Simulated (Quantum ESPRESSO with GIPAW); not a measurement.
# Chemical-shift anisotropy of ¹⁹F in Li₂GeF₆

Li₂GeF₆ in the tetragonal space group P4₂/mnm. Shieldings were computed by the GIPAW method with PBEsol in Quantum ESPRESSO, after the atoms had been relaxed in the given cell. The plot shows what one of the F sites, F(1), would give in a powder that doesn't spin, from the shielding tensor alone; couplings to other nuclei are left out, and 4.0 ppm of broadening is added. No reference line is used, so all values count from the isotropic shift.

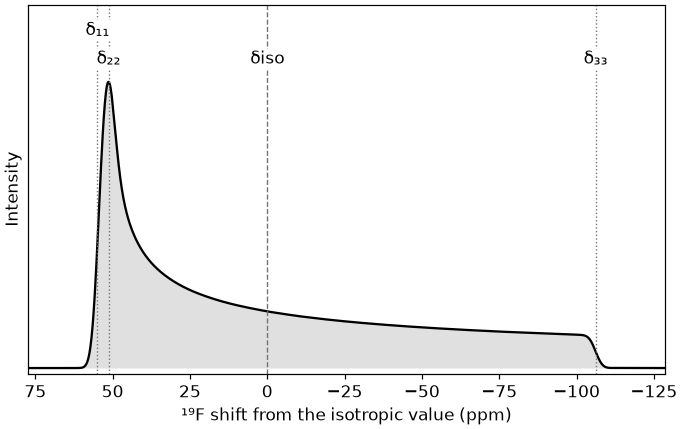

F(1) has one Ge and two Li at 1.81 to 2.03 Å. The pattern begins at δ₁₁ = 54.9 ppm, peaks at δ₂₂ = 51.3 ppm and ends at δ₃₃ = −106.2 ppm: the shifts with the field along each of the tensor's own axes. The span is 161.1 ppm and the skew 0.96. Fast spinning at the magic angle would gather all this into one line at zero, the mean of the three. The run says nothing on whether this crystal structure is the stable one.

Wall times in the study that this comes from, which may hold more runs than are used here (PBEsol, Li2GeF6, 18 atoms, k-mesh 4×4×2, cutoff 55 Ry), all on 4 MPI ranks of Arm Neoverse V1, shared host:

| program | run | wall time |
| --- | --- | --- |
| Quantum ESPRESSO's pw.x | SCF | 31 s |
| Quantum ESPRESSO's gipaw.x | NMR shieldings | 6.4 min |

Each time is that of one step. Some steps read the files of earlier runs, which need not all be listed here.

[This study's Quantum ESPRESSO runs used a patched development version (8.0dev).]
